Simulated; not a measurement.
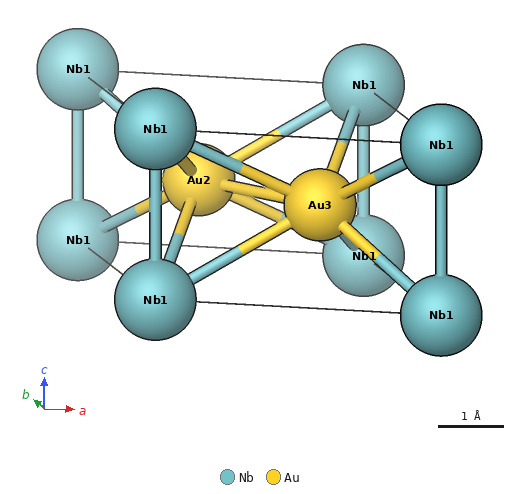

Fig. 1: The structure as given in the input (ball-and-stick view of the cell of the calculation, seen slightly off an axis; atoms are numbered from 1 in the order of the input). An atom can appear more than once, as a periodic image.

**Single-point calculation, with input and output: NbAu2**

- system: NbAu2 (P6/mmm, 3 atoms in the cell)
- method: DFT r2SCAN, scalar-relativistic, plane waves, PAW, no spin polarisation

The structure derives from an entry of the Crystallography Open Database. It belongs to a series of runs on one base structure; here: the database's cell and atoms. Figures and captions count atoms from 1; the log counts them from 0 in places.

### Input
```yaml
crystal:
  lattice:
    - [4.61, 0.0, 0.0]
    - [-2.305, 3.9923771114, 0.0]
    - [0.0, 0.0, 2.72]
  atoms:
    - { symbol: Nb, position: [0.0, 0.0, 0.0] }
    - { symbol: Au, position: [0.3333333333, 0.6666666667, 0.5] }
    - { symbol: Au, position: [0.6666666667, 0.3333333333, 0.5] }
basis:
  ecutwfc: 500
kpoints:
  mp_grid: { grid: [12, 12, 16] }
hamiltonian:
  xc: r2scan
scf:
  occupations: { method: gaussian, width: 0.1 }
output:
  forces: true
  stress: true
  eigenvalues: true
  populations: true
  write_density: true
  write_potential: true
  elf: true
  volumetric_format: npy
```

Run as:
```bash
dft run input.yaml --threads 1 --pin off --max-ram 2560MiB --backend cpu --events-out ev --progress --plain --runs-dir out
```

### Log
```
Engine: dft, aarch64-unknown-linux-gnu
Pseudopotentials: kind: paw
Pseudopotential: Nb, paw, valence charge 13, recommended cutoff 500 eV (meta_gga), Nb.paw
Pseudopotential: Au, paw, valence charge 19, recommended cutoff 500 eV (meta_gga), Au.paw
Functional definition: r2SCAN
  parameter k0 = 0.174
  parameter k1 = 0.065
  parameter a1 = 4.9479
  exchange = r2scan_x(k0 = k0, k1 = k1, a1 = a1)
  correlation = r2scan_c
Crystal: 3 atoms, lattice volume = 50.061 Å³
Basis set: ecut = 500 eV, 1263 PW (Γ), exchange–correlation on 144×144×80 points (64 copies of the dense FFT grid, shifted against one another)
Bands: 31, of which v1, the nominal top of the filled ones, is band 26 counted from 1 (25 counted from 0)
Symmetry: 24 space group operations
Space group: P6/mmm (ITA 191), of the structure as read, at distance tolerance 3.7e-5 Å
k-points: 171 of 2304
Non-local potential: Nb, projectors of the file, l = 0: 3, l = 1: 2, l = 2: 2, l = 3: 1
Non-local potential: Au, projectors of the file, l = 0: 3, l = 1: 2, l = 2: 2, l = 3: 1
PAW form: soft (Blöchl's): semilocal exchange-correlation on the pseudo side does not see the compensation charge
PAW frozen core: Nb, regenerated for the run's functional (the file was generated under x = pbe(κ = 0.804, μ = 0.2195149727645171), c = pbe(β = 0.06672455060314922))
PAW frozen core: Au, regenerated for the run's functional (the file was generated under x = pbe(κ = 0.804, μ = 0.2195149727645171), c = pbe(β = 0.06672455060314922))
PAW one-centre angular grid: Nb, 590 points (default); XC on 160 Gauss nodes
PAW one-centre angular grid: Au, 590 points (default); XC on 160 Gauss nodes
Initial density: superposition of atomic densities (neutral atoms: chi_scale 0, normalization atom), corrected by the library's trained network
Initial wavefunctions: pseudopotential atomic-orbital guess
Functional: x = r2scan, c = r2scan; τ floored in thin density (d = 2e-4 eV/Å³)
SCF iter   1: F=—  HF=-30891.155864 eV  |F-HF|=—  |Δ(HF+E_count)|=         —  Δρ=1.88e-2  dr2=3.80e-1  dr2_τ=5.10e-2  ethr=1.77e-3  ⟨swp⟩=5.2  Hψ=18181  notcnv=0
preconditioner: auto → Kerker (q_TF=auto, 2.737 Å⁻¹)  [metal: Δε(μ)=0.037 eV  Ē_g=8.405 eV  σ=0.100 eV  W_gap=0.20  n_scr=14 (ndim 8)  ℏωp=27.3 eV  f_vac=0.000  D(μ)=0.98/eV (n_scr^D=6)]
SCF iter   2: F=—  HF=-30891.111616 eV  |F-HF|=—  |Δ(HF+E_count)|=   4.42e-2  Δρ=6.27e-3  dr2=3.27e-2  dr2_τ=8.60e-3  ethr=7.45e-4  ⟨swp⟩=2.0  Hψ=7397  notcnv=0  defer=184
SCF iter   3: F=—  HF=-30891.112128 eV  |F-HF|=—  |Δ(HF+E_count)|=   5.12e-4  Δρ=2.60e-3  dr2=2.21e-3  dr2_τ=1.97e-4  ethr=6.41e-5  ⟨swp⟩=1.9  Hψ=5493  notcnv=0  defer=184
SCF iter   4: F=—  HF=-30891.113165 eV  |F-HF|=—  |Δ(HF+E_count)|=   1.04e-3  Δρ=5.30e-4  dr2=1.00e-4  dr2_τ=1.10e-5  ethr=4.33e-6  ⟨swp⟩=2.0  Hψ=9453  notcnv=0  defer=184
SCF iter   5: F=—  HF=-30891.113235 eV  |F-HF|=—  |Δ(HF+E_count)|=   7.04e-5  Δρ=1.57e-4  dr2=1.69e-5  dr2_τ=1.72e-6  ethr=1.97e-7  ⟨swp⟩=2.1  Hψ=8150  notcnv=0  defer=184
SCF iter   6: F=—  HF=-30891.113241 eV  |F-HF|=—  |Δ(HF+E_count)|=   6.41e-6  Δρ=3.21e-5  dr2=4.58e-7  dr2_τ=1.67e-8  ethr=3.32e-8  ⟨swp⟩=2.0  Hψ=7422  notcnv=0  defer=183
SCF iter   7: F=-30891.113242 eV  HF=-30891.113242 eV  |F-HF|=1.27e-8  |Δ(HF+E_count)|=   5.87e-7  Δρ=1.02e-5  dr2=5.61e-8  dr2_τ=2.95e-9  ethr=1.96e-10  ⟨swp⟩=13.1  Hψ=36918  notcnv=0
SCF 1 converged in 7 iterations: F = -30891.113242 eV  dr2 = 5.61e-8
  greatest PAW one-centre occupation: 1.003 electrons in one spin orbital (limit 2), on the Au atom at site 2 (counted from 0), in its partial waves of l = 0
```

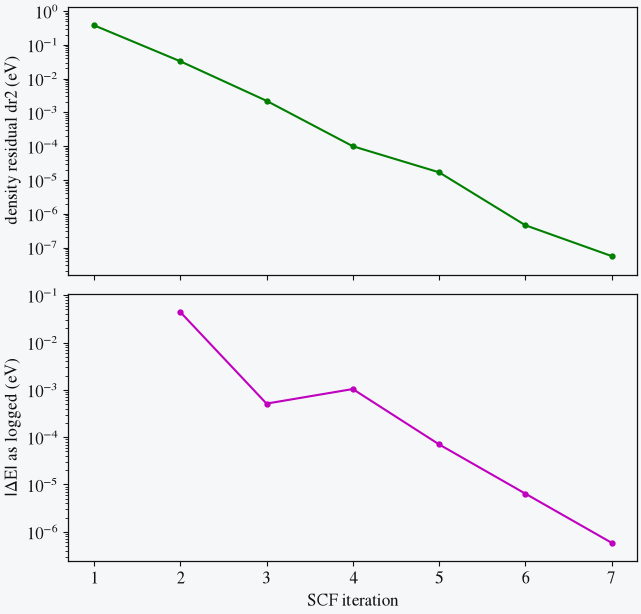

Fig. 2: Convergence of the self-consistent field: density residual dr2 and size of the energy change against the SCF iteration. The residual falls at every step.

```
SCF converged after 7 iterations
Free energy (F): -30891.113242 eV
Harris-Foulkes:  -30891.113242 eV  (|F-HF|=1.27e-8)
Internal energy: -30891.106640 eV  (E = F + TS)
E sigma→0 (E₀):  -30891.109941 eV
Entropy (-TS):   -0.006602 eV (-2.201 meV/atom)
Fermi energy:    21.378081 eV
--- Per-component energies (eV) ---
  E_band       = -509.255806
  E_kinetic    = 1603.516889
  E_local      = -4228.635641  (includes V_loc(G=0)·N_el)
  E_nonlocal   = 265.235861
  E_hartree    = 1750.576800
  E_xc         = -608.578239
  E_vxc        = -854.767281  (∫ρ·V_xc dr)
  E_paw        = -22548.866509  (= ΣΔE_a)
  E_vpaw       = -853.084815  (= ΣTr[D̂ρ^β])
  E_aug_tail   = 0.001400  (compensation charges beyond the density's cutoff)
  E_vtau       = 57.316148  (kinetic-family band-sum trace: ∫τ·v_τ [+ j·A + Jᵃ·Aᵃ] dr)
  E_ewald      = -7123.812122
  E_core_change = -0.545078  (= ΣΔE_core)
  E_smearing   = -0.006602  (= −TS)
  E_closure    = 0.000000  (closes the sum)
  Σ components = -30891.113242   (vs F -30891.113242, Δ=0.00e0)
--- Forces (eV/Å), atoms counted from 1 ---
  atom   1  Nb     0.00000000    -0.00000000     0.00000000
  atom   2  Au    -0.00000000    -0.00000000    -0.00000000
  atom   3  Au     0.00000000     0.00000000     0.00000000
  max |Σ_I F_I| component: 9.25e-18 eV/Å
--- Stress (GPa, compression-positive) ---
        6.696492       0.000000       0.000000
        0.000000       6.696492       0.000000
        0.000000       0.000000       6.065838
  P = ⅓ Tr σ = 6.4863 GPa (64.863 kbar)
--- Band table (eV; the first three rows and the last of 171) ---
  k-point 0: bands = ["-87.4139", "-87.3915", "-38.3583", "-38.3583", "-38.1479", "-38.1479", "-38.1053", "-38.0666", "-36.1914", "-11.6064", "-11.6064", "-10.5794", "11.0055", "13.4817", "14.2951", "15.2724", "15.2724", "15.3752", "15.3752", "16.7060", "16.7060", "17.7049", "17.7049", "18.6760", "19.0638", "19.0638", "24.2966", "24.3167", "24.3167", "27.7189", "27.7189"]
  k-point 1: bands = ["-87.4135", "-87.3911", "-38.3573", "-38.3573", "-38.1471", "-38.1471", "-38.1149", "-38.0758", "-36.1842", "-11.5998", "-11.5998", "-10.6393", "11.1179", "13.5714", "14.4417", "15.2608", "15.2608", "15.3613", "15.3613", "16.5121", "16.5121", "17.6277", "17.6277", "18.8626", "19.3007", "19.3007", "24.0816", "24.0816", "24.3304", "27.9845", "27.9845"]
  k-point 2: bands = ["-87.4123", "-87.3899", "-38.3547", "-38.3547", "-38.1448", "-38.1448", "-38.1423", "-38.1019", "-36.1633", "-11.5808", "-11.5808", "-10.8073", "11.4399", "13.8372", "14.8724", "15.1959", "15.1959", "15.3195", "15.3195", "16.1257", "16.1257", "17.4138", "17.4138", "19.4086", "19.8488", "19.8488", "23.5481", "23.5481", "24.4336", "28.6197", "28.6197"]
  k-point 170: bands = ["-87.3919", "-87.3919", "-38.3561", "-38.3289", "-38.3289", "-38.2311", "-38.2311", "-38.1048", "-35.9986", "-12.0238", "-11.4327", "-11.4327", "13.3426", "14.3504", "14.7178", "14.7178", "14.7654", "14.7654", "16.3808", "16.3808", "16.4410", "18.4115", "20.2716", "20.2716", "20.4324", "20.4324", "22.7607", "24.4472", "25.3385", "25.3385", "26.3368"]
--- Löwdin populations: 3 sites ---
  site symbol       q [e]
     0     Nb     13.2905
     1     Au     18.5936
     2     Au     18.5936
  spilling = 0.010242 (of n_electrons = 51.000000)
```

### File populations.tsv
```
# site	symbol	l	j	q
# orbitals = lowdin
# n_electrons = 51.000000
# spilling = 0.010242
0	Nb	0_4S	-	1.948884
0	Nb	0_5S	-	0.876694
0	Nb	1_4P	-	5.986710
0	Nb	2_4D	-	4.478237
1	Au	0_5S	-	1.984754
1	Au	0_6S	-	1.034703
1	Au	1_5P	-	5.995929
1	Au	2_5D	-	9.578169
2	Au	0_5S	-	1.984754
2	Au	0_6S	-	1.034703
2	Au	1_5P	-	5.995929
2	Au	2_5D	-	9.578169
```

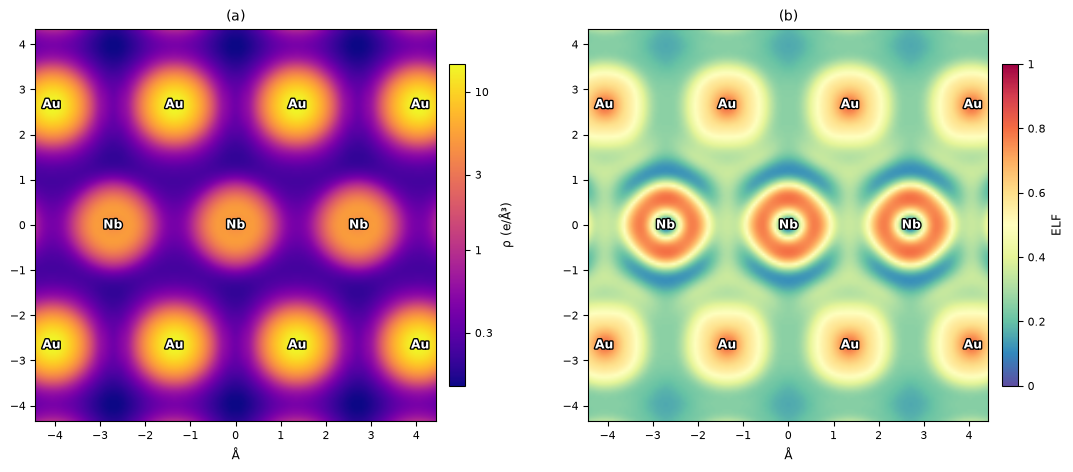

Fig. 3: (a) valence electron density; (b) electron localisation function on the (110) plane of the conventional cell. Atoms in the plane: Nb and Au. Nb–Nb (2.72 Å): ρ is about 0.41 e/Å³ halfway; the ELF is about 0.35 at the midpoint; no localised pair between them. Au–Au (2.72 Å): the density is about 0.38 e/Å³ at the midpoint; the ELF is about 0.25 at the midpoint (no localised pair between them). Away from the nuclei the density in this plane falls to 0.14 e/Å³ at its lowest. The strong features right at Nb and Au lie inside the PAW spheres (semicore, d or f shells) and say nothing about bonding. Core electrons are frozen (PAW), so the fields are smoothed inside the atomic spheres.

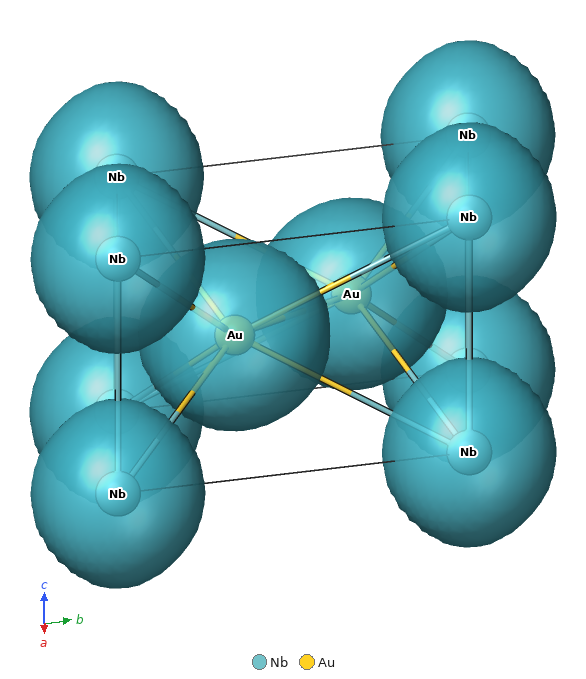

Fig. 4: Isosurface of the valence electron density at 0.6 e/Å³ (cyan), seen at an oblique angle. Sticks mark near contacts. The outline is the cell set on symmetry axes. At this value the density breaks into separate islands; it holds about 80 % of the electrons treated as valence (semicore included). It is pinched off along the Au–Au (2.66 Å), Nb–Nb (2.72 Å), Nb–Au (2.99 Å) and Au–Au (2.72 Å) contacts. On the grid the lowest density along these lines, outside the cores, is 0.43 e/Å³ (Au–Au, 2.66 Å), 0.41 e/Å³ (Nb–Nb, 2.72 Å), 0.24 e/Å³ (Nb–Au, 2.99 Å) and 0.38 e/Å³ (Au–Au, 2.72 Å).

### Key numbers

| quantity | value |
| --- | --- |
| outcome | converged |
| space group (tolerance 0.01 Å) | P6/mmm (191) |
| electrons treated | 51 |
| free energy | −30891.1132 eV |
| Fermi energy | 21.378 eV |
| gap on the k-point mesh | none (metallic) |
| pressure | 6.49 GPa |
| largest force (length of the vector) | under 0.001 eV/Å |
| hardware | 1 thread of Arm Neoverse V1, 24 GiB of memory available, shared host |
| wall time | 38 s |
| peak memory | 0.57 GiB |

### Notes

Spin–orbit coupling is left out, which matters for Au. The cell is under a pressure of 6.5 GPa at this level, so it is not at its equilibrium volume.
